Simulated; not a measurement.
# Run report: SrH2C2O5, field-gradient calculation

System: SrH2C2O5 (P-1, 20 atoms in the cell).
Method: DFT, PBE, plane-wave PAW, default files, scalar-relativistic, no spin polarisation.

The structure derives from an entry of the Crystallography Open Database. Figures and captions count atoms from 1; the log counts them from 0 in places.

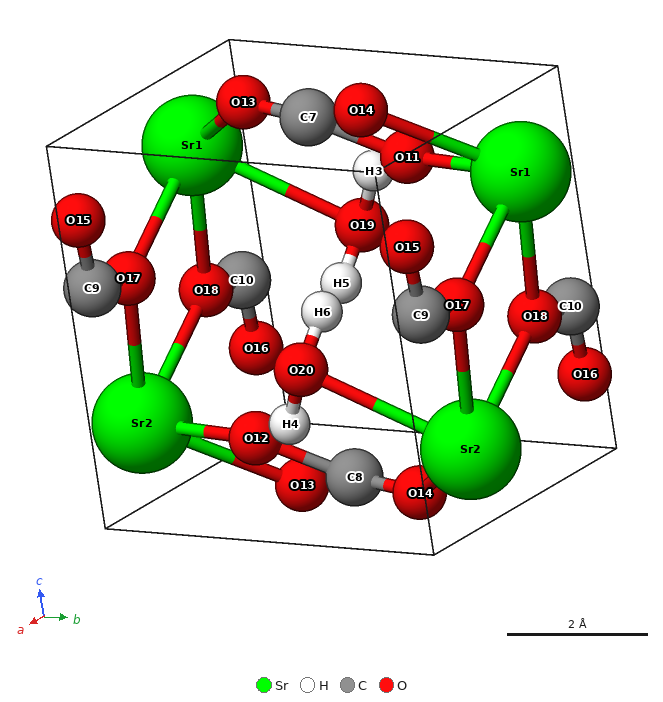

Fig. 1: The input geometry (ball-and-stick view of the cell of the calculation, seen slightly off an axis; atoms are numbered from 1 in the order of the input).

The input:
```yaml
crystal:
  lattice:
    - [6.4586, 0.0, 0.0]
    - [2.1304868033, 6.1279096983, 0.0]
    - [2.0814888425, 0.7940250315, 6.1158817392]
  atoms:
    - { symbol: Sr, position: [0.308, 0.025, 0.811] }
    - { symbol: Sr, position: [0.692, 0.975, 0.189] }
    - { symbol: H, position: [0.175, 0.49, 0.74] }
    - { symbol: H, position: [0.825, 0.51, 0.26] }
    - { symbol: H, position: [0.31, 0.42, 0.479] }
    - { symbol: H, position: [0.69, 0.58, 0.521] }
    - { symbol: C, position: [0.426, 0.469, 0.948] }
    - { symbol: C, position: [0.574, 0.531, 0.052] }
    - { symbol: C, position: [0.897, 0.011, 0.601] }
    - { symbol: C, position: [0.103, 0.989, 0.399] }
    - { symbol: O, position: [0.317, 0.688, 0.83] }
    - { symbol: O, position: [0.683, 0.312, 0.17] }
    - { symbol: O, position: [0.422, 0.273, 0.973] }
    - { symbol: O, position: [0.578, 0.727, 0.027] }
    - { symbol: O, position: [0.92, 0.014, 0.785] }
    - { symbol: O, position: [0.08, 0.986, 0.215] }
    - { symbol: O, position: [0.715, 0.015, 0.576] }
    - { symbol: O, position: [0.285, 0.985, 0.424] }
    - { symbol: O, position: [0.18, 0.432, 0.595] }
    - { symbol: O, position: [0.82, 0.568, 0.405] }
kpoints:
  mp_grid: { grid: [5, 5, 5] }
scf:
  occupations: { method: fermi_dirac, width: 0.05 }
hamiltonian:
  xc: pbe
  pseudopotentials: { kind: paw }
output:
  forces: true
  stress: true
  populations: true
  efg:
    quadrupole_moments_barn: { Sr: 0.305, H: 0.00285783, O: -0.02558 }
    contact_densities: true
```

Run on 2 threads of Intel Xeon @ 2.50GHz (Skylake/Cascade Lake), 189 GiB of memory available, shared host.

Launched with:
```bash
dft run input.yaml --threads 2 --pin off --max-ram 5120MiB --backend cpu --events-out ev --progress --plain --runs-dir out
```

Log:
```
Sr: output.efg is read without spin–orbit coupling, which moves field gradients at and beside such atoms by some per cent and up to a factor of two; PAW files take it under magnetization.noncollinear and magnetization.spin_orbit
Engine: dft, x86_64-unknown-linux-gnu
Pseudopotentials: kind: paw
Pseudopotential: Sr, paw, valence charge 10, recommended cutoff 420 eV (normal), Sr.paw
Pseudopotential: H, paw, valence charge 1, recommended cutoff 420 eV (normal), H.paw
Pseudopotential: C, paw, valence charge 4, recommended cutoff 420 eV (normal), C.paw
Pseudopotential: O, paw, valence charge 6, recommended cutoff 420 eV (normal), O.paw
Functional definition: PBE
  parameter kappa = 0.804
  parameter beta = 0.06672455060314922
  exchange = pbe_x(kappa = kappa, mu = beta*pi^2/3)
  correlation = pbe_c(beta = beta)
Crystal: 20 atoms, lattice volume = 242.053 Å³
Basis set: ecut = 420 eV, 4735 PW (Γ), exchange–correlation on 90×90×90 points (8 copies of the dense FFT grid, shifted against one another)
Bands: 70, of which v1, the nominal top of the filled ones, is band 50 counted from 1 (49 counted from 0)
Symmetry: 2 space group operations
Space group: P-1 (ITA 2), of the structure as read, at distance tolerance 6.2e-5 Å
k-points: 63 of 125
Non-local potential: Sr, projectors of the file, l = 0: 3, l = 1: 2, l = 2: 2
Non-local potential: H, projectors of the file, l = 0: 2, l = 1: 1
Non-local potential: C, projectors of the file, l = 0: 2, l = 1: 2, l = 2: 1
Non-local potential: O, projectors of the file, l = 0: 2, l = 1: 2, l = 2: 1
PAW form: soft (Blöchl's): semilocal exchange-correlation on the pseudo side does not see the compensation charge
PAW one-centre angular grid: Sr, 110 points (default); XC on 64 Gauss nodes
PAW one-centre angular grid: H, 110 points (default); XC on 64 Gauss nodes
PAW one-centre angular grid: C, 110 points (default); XC on 64 Gauss nodes
PAW one-centre angular grid: O, 110 points (default); XC on 64 Gauss nodes
Initial density: superposition of atomic densities (neutral atoms: chi_scale 0, normalization atom), corrected by the library's trained network
Initial wavefunctions: pseudopotential atomic-orbital guess
Functional: x = pbe(κ = 0.804, μ = 0.2195149727645171), c = pbe(β = 0.06672455060314922)
SCF iter   1: F=—  HF=-13832.216590 eV  |F-HF|=—  |Δ(HF+E_count)|=         —  Δρ=5.61e-3  dr2=1.26e-1  ethr=1.77e-3  ⟨swp⟩=7.7  Hψ=22281  notcnv=0  defer=530
preconditioner: auto → Resta (q_TF=auto, 2.355 Å⁻¹)  ε∞=3.1  [insulator: Δε(μ)=2.363 eV  Ē_g=16.088 eV  σ=0.050 eV  W_gap=1.00  n_scr=50 (ndim 8)  ℏωp=23.4 eV  f_vac=0.156  D(μ)=0.00/eV (n_scr^D=0)  ε∞_Penn≈3.1]
SCF iter   2: F=—  HF=-13832.186776 eV  |F-HF|=—  |Δ(HF+E_count)|=   2.98e-2  Δρ=2.87e-3  dr2=3.02e-2  ethr=1.26e-4  ⟨swp⟩=2.1  Hψ=7168  notcnv=0  defer=841
SCF iter   3: F=—  HF=-13832.180283 eV  |F-HF|=—  |Δ(HF+E_count)|=   6.49e-3  Δρ=2.19e-3  dr2=1.34e-2  ethr=3.02e-5  ⟨swp⟩=2.0  Hψ=5840  notcnv=0  defer=841
SCF iter   4: F=—  HF=-13832.177754 eV  |F-HF|=—  |Δ(HF+E_count)|=   2.53e-3  Δρ=9.81e-4  dr2=2.76e-3  ethr=1.34e-5  ⟨swp⟩=2.0  Hψ=5709  notcnv=0  defer=841
SCF iter   5: F=—  HF=-13832.177344 eV  |F-HF|=—  |Δ(HF+E_count)|=   4.10e-4  Δρ=4.93e-4  dr2=5.69e-4  ethr=2.76e-6  ⟨swp⟩=2.0  Hψ=5413  notcnv=0  defer=840
SCF iter   6: F=—  HF=-13832.177272 eV  |F-HF|=—  |Δ(HF+E_count)|=   7.25e-5  Δρ=1.51e-4  dr2=4.51e-5  ethr=5.69e-7  ⟨swp⟩=2.0  Hψ=6036  notcnv=0  defer=839
SCF iter   7: F=—  HF=-13832.177133 eV  |F-HF|=—  |Δ(HF+E_count)|=   1.39e-4  Δρ=7.02e-5  dr2=1.04e-5  ethr=4.51e-8  ⟨swp⟩=2.0  Hψ=6565  notcnv=0  defer=839
SCF iter   8: F=—  HF=-13832.177137 eV  |F-HF|=—  |Δ(HF+E_count)|=   3.98e-6  Δρ=3.17e-5  dr2=2.40e-6  ethr=1.04e-8  ⟨swp⟩=2.0  Hψ=6518  notcnv=0  defer=839
SCF iter   9: F=—  HF=-13832.177137 eV  |F-HF|=—  |Δ(HF+E_count)|=   1.14e-7  Δρ=9.62e-6  dr2=2.13e-7  ethr=2.40e-9  ⟨swp⟩=2.0  Hψ=6577  notcnv=0  defer=839
SCF iter  10: F=—  HF=-13832.177137 eV  |F-HF|=—  |Δ(HF+E_count)|=   1.81e-7  Δρ=7.49e-6  dr2=1.31e-7  ethr=1.00e-10  ⟨swp⟩=14.3  Hψ=26443  notcnv=0
SCF iter  11: F=-13832.177137 eV  HF=-13832.177137 eV  |F-HF|=3.60e-9  |Δ(HF+E_count)|=   1.50e-8  Δρ=1.62e-6  dr2=6.01e-9  ethr=1.00e-10  ⟨swp⟩=5.0  Hψ=14594  notcnv=0
SCF 1 converged in 11 iterations: F = -13832.177137 eV  dr2 = 6.01e-9
  greatest PAW one-centre occupation: 0.987 electrons in one spin orbital (limit 2), on the Sr atom at site 1 (counted from 0), in its partial waves of l = 0
```

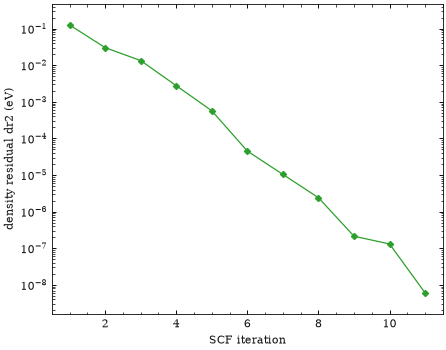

Fig. 2: Convergence of the self-consistent field: density residual dr2 against the SCF iteration. The residual falls at every step.

```
SCF converged after 11 iterations
Free energy (F): -13832.177137 eV
Harris-Foulkes:  -13832.177137 eV  (|F-HF|=3.60e-9)
Internal energy: -13832.177137 eV  (E = F + TS)
E sigma→0 (E₀):  -13832.177137 eV
Fermi energy:    3.670082 eV
--- Per-component energies (eV) ---
  E_band       = -671.172020
  E_kinetic    = 2654.532045
  E_local      = -7153.785674  (includes V_loc(G=0)·N_el)
  E_nonlocal   = 1002.844557
  E_hartree    = 2417.963334
  E_xc         = -1306.010193
  E_vxc        = -1540.700186  (∫ρ·V_xc dr)
  E_paw        = -7370.963712  (= ΣΔE_a)
  E_vpaw       = -470.009017  (= ΣTr[D̂ρ^β])
  E_aug_tail   = 0.019815  (compensation charges beyond the density's cutoff)
  E_ewald      = -4076.777310
  E_smearing   = -0.000000  (= −TS)
  E_closure    = 0.000000  (closes the sum)
  Σ components = -13832.177137   (vs F -13832.177137, Δ=0.00e0)
--- Forces (eV/Å), atoms counted from 1 ---
  atom   1  Sr    -0.08347353     1.86605572    -0.41514805
  atom   2  Sr     0.08347353    -1.86605572     0.41514805
  atom   3  H     -0.12907403    -0.80446765    -3.65293548
  atom   4  H      0.12907403     0.80446765     3.65293548
  atom   5  H      2.22040145     0.15669365    -1.33747257
  atom   6  H     -2.22040145    -0.15669365     1.33747257
  atom   7  C     -0.56303605     3.77456973    -1.71226381
  atom   8  C      0.56303605    -3.77456973     1.71226381
  atom   9  C      0.68281615    -0.34609124     0.75847936
  atom  10  C     -0.68281615     0.34609124    -0.75847936
  atom  11  O     -0.36833042    -8.43493108     2.30227733
  atom  12  O      0.36833042     8.43493108    -2.30227733
  atom  13  O     -0.46969273     2.81766586    -0.95748681
  atom  14  O      0.46969273    -2.81766586     0.95748681
  atom  15  O      0.95069331     0.28148369     0.25074913
  atom  16  O     -0.95069331    -0.28148369    -0.25074913
  atom  17  O     -2.69971514    -0.04131912    -0.79426502
  atom  18  O      2.69971514     0.04131912     0.79426502
  atom  19  O     -1.60949004     0.97714443     4.94103500
  atom  20  O      1.60949004    -0.97714443    -4.94103500
  max |Σ_I F_I| component: 0.00e0 eV/Å
--- Stress (GPa, compression-positive) ---
       11.054059       2.712209       0.348392
        2.712206      -4.604098       3.528941
        0.348393       3.528945      -1.509087
  P = ⅓ Tr σ = 1.6470 GPa (16.470 kbar)
--- PAW observables at the nuclei: V_zz in 10²¹ V/m², potentials from the cell's mean, atoms counted from 1 ---
  atom   1  Sr V_zz =    -9.625029   η = 0.4273   by run symmetry: allowed   C_q = -70.9833 MHz
            electrostatic potential = -5505.798227 V   contact ρ = 401063.879049 e/Å³
  atom   2  Sr V_zz =    -9.625029   η = 0.4273   by run symmetry: allowed   C_q = -70.9833 MHz
            electrostatic potential = -5505.798227 V   contact ρ = 401063.879049 e/Å³
  atom   3  H  V_zz =    +1.758365   η = 0.1233   by run symmetry: allowed   C_q = +0.1215 MHz
            electrostatic potential = -35.432421 V   contact ρ = 2.461715 e/Å³
  atom   4  H  V_zz =    +1.758365   η = 0.1233   by run symmetry: allowed   C_q = +0.1215 MHz
            electrostatic potential = -35.432421 V   contact ρ = 2.461715 e/Å³
  atom   5  H  V_zz =    +5.824090   η = 0.0648   by run symmetry: allowed   C_q = +0.4025 MHz
            electrostatic potential = -36.211505 V   contact ρ = 3.304645 e/Å³
  atom   6  H  V_zz =    +5.824090   η = 0.0648   by run symmetry: allowed   C_q = +0.4025 MHz
            electrostatic potential = -36.211505 V   contact ρ = 3.304645 e/Å³
  atom   7  C  V_zz =    +3.181683   η = 0.7588   by run symmetry: allowed
            electrostatic potential = -406.954515 V   contact ρ = 868.093477 e/Å³
  atom   8  C  V_zz =    +3.181683   η = 0.7588   by run symmetry: allowed
            electrostatic potential = -406.954515 V   contact ρ = 868.093477 e/Å³
  atom   9  C  V_zz =    +3.304831   η = 0.3495   by run symmetry: allowed
            electrostatic potential = -408.521102 V   contact ρ = 867.874076 e/Å³
  atom  10  C  V_zz =    +3.304831   η = 0.3495   by run symmetry: allowed
            electrostatic potential = -408.521102 V   contact ρ = 867.874076 e/Å³
  atom  11  O  V_zz =   +15.637440   η = 0.9748   by run symmetry: allowed   C_q = -9.6721 MHz
            electrostatic potential = -618.346190 V   contact ρ = 2160.436428 e/Å³
  atom  12  O  V_zz =   +15.637440   η = 0.9748   by run symmetry: allowed   C_q = -9.6721 MHz
            electrostatic potential = -618.346190 V   contact ρ = 2160.436428 e/Å³
  atom  13  O  V_zz =   -13.202628   η = 0.3809   by run symmetry: allowed   C_q = +8.1661 MHz
            electrostatic potential = -616.947027 V   contact ρ = 2157.874557 e/Å³
  atom  14  O  V_zz =   -13.202628   η = 0.3809   by run symmetry: allowed   C_q = +8.1661 MHz
            electrostatic potential = -616.947027 V   contact ρ = 2157.874557 e/Å³
  atom  15  O  V_zz =   -12.349263   η = 0.5924   by run symmetry: allowed   C_q = +7.6383 MHz
            electrostatic potential = -618.660125 V   contact ρ = 2156.571547 e/Å³
  atom  16  O  V_zz =   -12.349263   η = 0.5924   by run symmetry: allowed   C_q = +7.6383 MHz
            electrostatic potential = -618.660125 V   contact ρ = 2156.571547 e/Å³
  atom  17  O  V_zz =   -12.448951   η = 0.4027   by run symmetry: allowed   C_q = +7.6999 MHz
            electrostatic potential = -618.569444 V   contact ρ = 2156.245066 e/Å³
  atom  18  O  V_zz =   -12.448951   η = 0.4027   by run symmetry: allowed   C_q = +7.6999 MHz
            electrostatic potential = -618.569444 V   contact ρ = 2156.245066 e/Å³
  atom  19  O  V_zz =   +16.785749   η = 0.6816   by run symmetry: allowed   C_q = -10.3823 MHz
            electrostatic potential = -618.050264 V   contact ρ = 2155.006224 e/Å³
  atom  20  O  V_zz =   +16.785749   η = 0.6816   by run symmetry: allowed   C_q = -10.3823 MHz
            electrostatic potential = -618.050264 V   contact ρ = 2155.006224 e/Å³
--- Band table (eV; the first three rows and the last of 63) ---
  k-point 0: bands = ["-29.1502", "-29.1219", "-18.8585", "-18.7446", "-18.3611", "-18.0133", "-16.3460", "-16.2568", "-16.1795", "-15.6938", "-15.2101", "-15.1443", "-11.3715", "-11.2707", "-11.2168", "-11.1194", "-11.1057", "-11.0242", "-8.1777", "-7.3489", "-4.9927", "-4.8341", "-4.8116", "-3.9565", "-3.9009", "-3.6113", "-3.1026", "-2.9628", "-2.8519", "-2.6221", "-2.0989", "-2.0220", "-1.7665", "-1.0568", "-0.4506", "-0.3555", "0.0871", "0.4588", "0.8567", "0.9078", "0.9388", "1.0242", "1.2900", "1.5480", "1.6688", "1.7878", "1.9475", "2.1357", "2.2582", "2.4267", "4.8155", "6.4894", "7.1498", "8.1794", "9.2031", "9.6304", "10.1259", "10.3198", "10.3203", "10.3736", "11.1219", "11.2907", "11.3558", "11.8747", "11.8982", "12.1715", "12.2019", "12.7417", "12.7577", "12.8358"]
  k-point 1: bands = ["-29.1481", "-29.1240", "-18.8538", "-18.7571", "-18.3611", "-18.0125", "-16.3458", "-16.2560", "-16.1902", "-15.6615", "-15.2101", "-15.1411", "-11.3583", "-11.2929", "-11.2386", "-11.1470", "-11.0979", "-11.0236", "-8.1743", "-7.2921", "-4.9926", "-4.8608", "-4.7789", "-4.0058", "-3.9458", "-3.5300", "-3.0720", "-2.9641", "-2.8318", "-2.6840", "-2.1735", "-2.0187", "-1.6953", "-1.1177", "-0.5169", "-0.3211", "0.1529", "0.4086", "0.8254", "0.9308", "0.9825", "1.0252", "1.3187", "1.5368", "1.6364", "1.7478", "1.8747", "2.2136", "2.3393", "2.4557", "4.8109", "6.4926", "7.3719", "8.1718", "9.2017", "9.5450", "9.9054", "10.0771", "10.4526", "10.5860", "10.7440", "11.2722", "11.5167", "11.6292", "11.9256", "12.2010", "12.3285", "12.5772", "12.7697", "12.9089"]
  k-point 2: bands = ["-29.1434", "-29.1286", "-18.8427", "-18.7806", "-18.3610", "-18.0112", "-16.3450", "-16.2547", "-16.2054", "-15.6113", "-15.2099", "-15.1361", "-11.3500", "-11.3190", "-11.2670", "-11.1846", "-11.0955", "-11.0214", "-8.1692", "-7.2048", "-4.9930", "-4.8721", "-4.7585", "-4.0615", "-3.9670", "-3.4539", "-2.9912", "-2.9653", "-2.8270", "-2.8064", "-2.2891", "-2.0127", "-1.5324", "-1.2672", "-0.5847", "-0.2888", "0.2424", "0.3349", "0.8155", "0.9135", "1.0467", "1.0632", "1.3730", "1.5386", "1.5779", "1.6829", "1.7557", "2.3321", "2.4452", "2.4913", "4.8038", "6.4975", "7.9747", "8.1682", "8.8346", "9.4163", "9.6372", "9.9657", "10.3258", "10.7423", "10.8103", "11.0369", "11.4857", "11.6665", "11.9087", "12.0690", "12.3629", "12.5334", "12.7742", "12.8868"]
  k-point 62: bands = ["-29.1402", "-29.1317", "-18.8569", "-18.7774", "-18.3676", "-18.0176", "-16.3353", "-16.2837", "-16.1768", "-15.5950", "-15.2052", "-15.0839", "-11.3918", "-11.3550", "-11.2475", "-11.2003", "-11.1498", "-11.0424", "-8.0551", "-7.1885", "-4.9466", "-4.8246", "-4.7999", "-4.0199", "-3.9514", "-3.3885", "-3.1041", "-3.0640", "-2.9332", "-2.7370", "-2.3324", "-2.1806", "-1.5100", "-1.3030", "-0.3839", "-0.2103", "0.0663", "0.2664", "0.7683", "0.8944", "1.1072", "1.2806", "1.3450", "1.4877", "1.6270", "1.7305", "1.8364", "2.3100", "2.3872", "2.5694", "4.7704", "6.5668", "8.1229", "8.2120", "8.7496", "9.4110", "9.5743", "9.9820", "10.3193", "10.8912", "11.0589", "11.1528", "11.2732", "11.6228", "11.7415", "12.0415", "12.2707", "12.6144", "12.6653", "12.7864"]
--- Löwdin populations: 20 sites ---
  site symbol       q [e]
     0     Sr      8.2560
     1     Sr      8.2560
     2      H      0.6349
     3      H      0.6349
     4      H      0.5909
     5      H      0.5909
     6      C      3.5310
     7      C      3.5310
     8      C      3.4712
     9      C      3.4712
    10      O      6.6612
    11      O      6.6612
    12      O      6.4451
    13      O      6.4451
    14      O      6.5765
    15      O      6.5765
    16      O      6.5569
    17      O      6.5569
    18      O      6.7173
    19      O      6.7173
  spilling = 0.011181 (of n_electrons = 100.000000)
```

File populations.tsv:
```
# site	symbol	l	j	q
# orbitals = lowdin
# n_electrons = 100.000000
# spilling = 0.011181
0	Sr	0_4S	-	1.977518
0	Sr	0_5S	-	0.301833
0	Sr	1_4P	-	5.976654
1	Sr	0_4S	-	1.977518
1	Sr	0_5S	-	0.301833
1	Sr	1_4P	-	5.976654
2	H	0_1S	-	0.634852
3	H	0_1S	-	0.634852
4	H	0_1S	-	0.590887
5	H	0_1S	-	0.590887
6	C	0_2S	-	0.961085
6	C	1_2P	-	2.569914
7	C	0_2S	-	0.961085
7	C	1_2P	-	2.569914
8	C	0_2S	-	0.875771
8	C	1_2P	-	2.595441
9	C	0_2S	-	0.875771
9	C	1_2P	-	2.595441
10	O	0_2S	-	1.812990
10	O	1_2P	-	4.848161
11	O	0_2S	-	1.812990
11	O	1_2P	-	4.848161
12	O	0_2S	-	1.668528
12	O	1_2P	-	4.776603
13	O	0_2S	-	1.668528
13	O	1_2P	-	4.776603
14	O	0_2S	-	1.664007
14	O	1_2P	-	4.912488
15	O	0_2S	-	1.664007
15	O	1_2P	-	4.912488
16	O	0_2S	-	1.644178
16	O	1_2P	-	4.912711
17	O	0_2S	-	1.644178
17	O	1_2P	-	4.912711
18	O	0_2S	-	1.632677
18	O	1_2P	-	5.084627
19	O	0_2S	-	1.632677
19	O	1_2P	-	5.084627
```

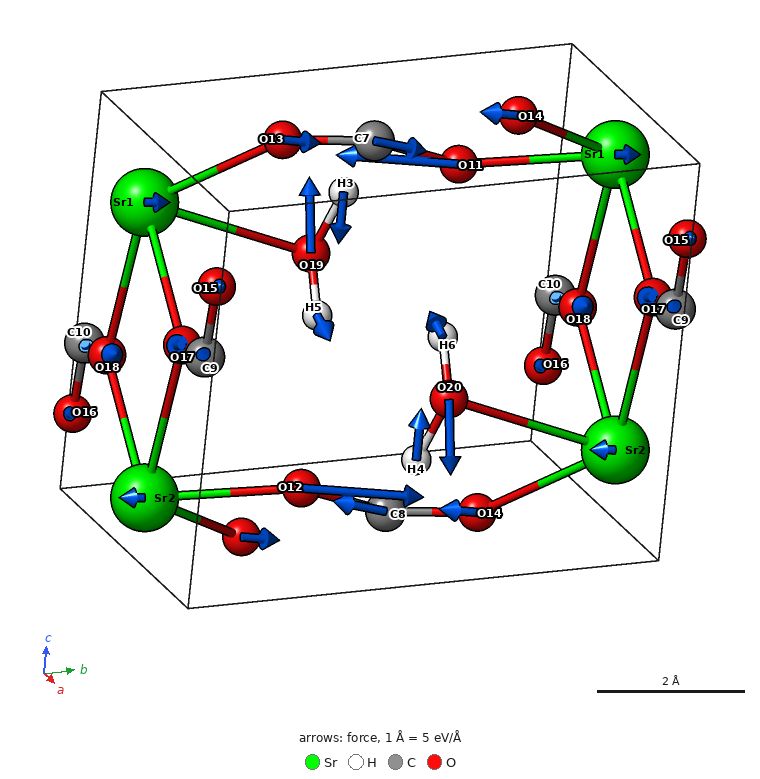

Fig. 3: Forces on the atoms as blue arrows (ball-and-stick view of the cell of the calculation, seen slightly off an axis; atoms are numbered from 1 in the order of the input). The largest act on O11, O12 (8.75 eV/Å); O19, O20 (5.29 eV/Å); C7, C8 (4.18 eV/Å); H3, H4 (3.74 eV/Å), among others. The geometry is not a stationary point of this energy.

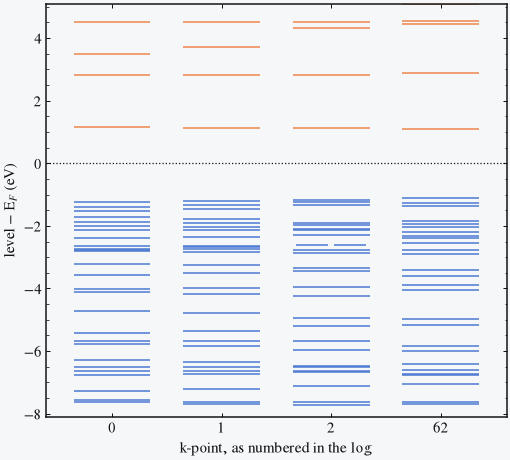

Fig. 4: Kohn–Sham levels near the Fermi level (dotted) at the few k-points that the log prints; levels within 0.02 eV of each other stand side by side. Among these points the highest filled and lowest empty levels are 2.20 eV apart; the gap on the full mesh, 2.00 eV, has an edge at a point that isn't printed.

Summary:

```json
{"quantity": "outcome", "value": "converged"}
{"quantity": "space group (tolerance 0.01 Å)", "value": "P-1 (2)"}
{"quantity": "electrons treated", "value": "100"}
{"quantity": "free energy", "value": "−13832.1771 eV"}
{"quantity": "Fermi energy", "value": "3.670 eV"}
{"quantity": "gap on the k-point mesh", "value": "2.00 eV"}
{"quantity": "pressure", "value": "1.65 GPa"}
{"quantity": "field gradient V_zz (10²¹ V/m²)", "value": "Sr −9.63, Sr −9.63, H 1.76, H 1.76, H 5.82, H 5.82, C 3.18, C 3.18 (the first 8 of 20 sites)"}
{"quantity": "largest force (length of the vector)", "value": "8.751 eV/Å"}
{"quantity": "wall time", "value": "91 s (CPU time 3 min)"}
{"quantity": "peak memory", "value": "1.1 GiB"}
```

The source structure is a doubtful database entry. Warnings of the run: the field gradients leave out spin–orbit coupling.
